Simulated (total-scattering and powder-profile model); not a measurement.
# Pair distribution function of Mn₃Si

Mn₃Si, cubic, space group Fm3̄m (No. 225), a = 5.722 Å. Total scattering of X-rays by this structure would give the G(r) below, computed and cut at Q = 18 Å⁻¹.

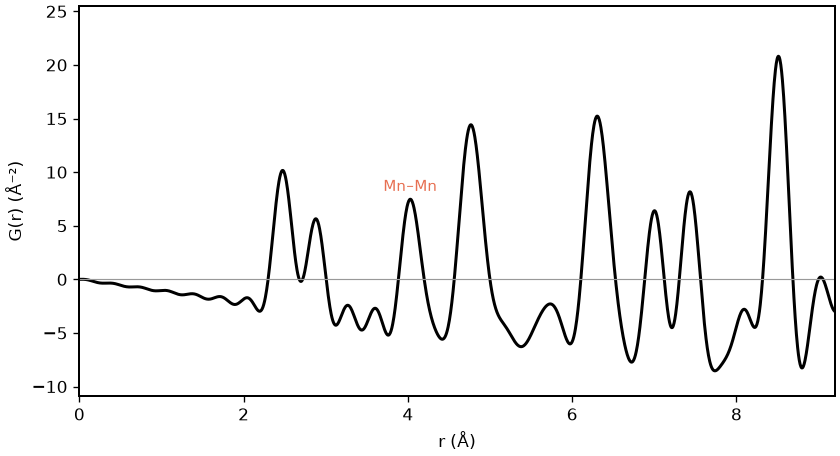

The first peak, at 2.48 Å, comes from Mn–Mn pairs: in the structure Mn has on average 5.3 Mn neighbours at 2.48 Å. Mn–Si pairs at 2.48 Å lie under the same peak or beside it. Next come Mn–Mn pairs at 2.86 Å and Mn–Si pairs at 2.86 Å. With X-rays a pair counts by the product of its electrons: Mn–Mn weighs 3.2 times as much as Si–Si. Below the first distance there are no pairs, so G(r) falls along −4πρ₀r, here with ρ₀ = 0.085 atoms/Å³; the ripples on that line and between the peaks come from the cut at Q = 18 Å⁻¹.

| pair | distance (Å) | neighbours per first atom |
| --- | --- | --- |
| Mn–Mn | 2.48 | 5.3 |
| Mn–Si | 2.48 | 2.7 |
| Mn–Mn | 2.86 | 4 |
| Mn–Si | 2.86 | 2 |
| Mn–Mn | 4.05 | 12 |
| Si–Si | 4.05 | 12 |
| Mn–Mn | 4.74 | 16 |
